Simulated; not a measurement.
# K₂ZnS₂ seen along its three axes

K₂ZnS₂ in the orthorhombic space group Ibam, with a = 6.709 Å, b = 12.649 Å and c = 6.171 Å. Cell and atoms were relaxed with r²SCAN.

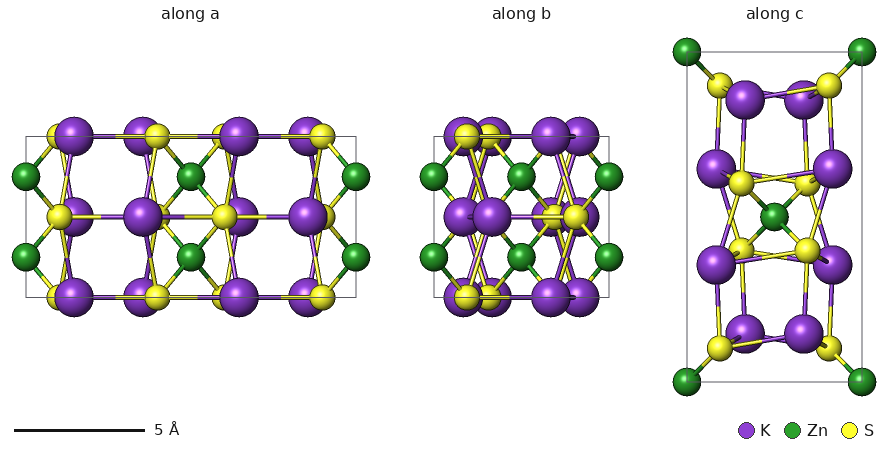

All three outlines are rectangles: b and c (12.65 by 6.17 Å) down a, a and c (6.71 by 6.17 Å) down b and a and b (6.71 by 12.65 Å) down c.

Atoms that lie behind one another merge in such a view: the 34 balls drawn show at 30 places down a, 30 places down b and 21 places down c.

Whether K₂ZnS₂ takes this structure at room conditions isn't tested here.

Measured cost: 35 s on 4 threads of Intel Xeon Platinum 8559C (Emerald Rapids), shared host (cell relaxation, r2SCAN, K2ZnS2, 10 atoms, k-mesh 6×6×6, cutoff 500 eV).
